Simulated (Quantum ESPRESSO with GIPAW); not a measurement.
# CaHPO₄·2H₂O: ³¹P shift tensor and powder pattern

CaHPO₄·2H₂O (space group Cc, No. 9). GIPAW with PBEsol, as programmed for Quantum ESPRESSO, gave the shielding tensors, after the atoms had been relaxed with PBEsol-D3(BJ) in the given cell. Shifts (zero: 85 % H₃PO₄ in water) follow from the shieldings by a line fitted to 5 measured values of other solids, which scatter about it by 0.8 ppm. The plot shows what the P site would give in a powder that doesn't spin, from the shielding tensor alone; couplings to other nuclei are left out, and 2.6 ppm of broadening is added. The tensor is scaled by the slope of the line, as the shift is.

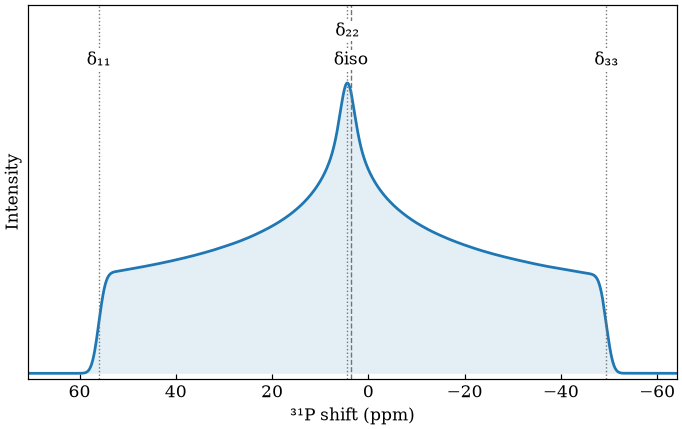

**At which shifts do the tensor's principal values lie?** 56.0, 4.4 and −49.4 ppm: the two ends and the peak between them.

**Where would the line stand under fast magic-angle spinning?** At their mean, 3.6 ppm.

**How large is the span?** 105.4 ppm.

Each P atom has four O at 1.53 to 1.61 Å, none of them bridging.

Values given without a source come from calculations.

Wall times in the study that this comes from, which may hold more runs than are used here (PBEsol, CaPH5O6, 26 atoms, k-mesh 3×3×3, cutoff 55 Ry), all on 8 MPI ranks of Arm Neoverse V2, shared host:

| program | run | wall time |
| --- | --- | --- |
| Quantum ESPRESSO's pw.x | SCF | 4.8 min |
| Quantum ESPRESSO's gipaw.x | NMR shieldings | 22 min |

Each time is that of one step. Some steps read the files of earlier runs, which need not all be listed here.

[This study's Quantum ESPRESSO runs used a patched development version (8.0dev).]
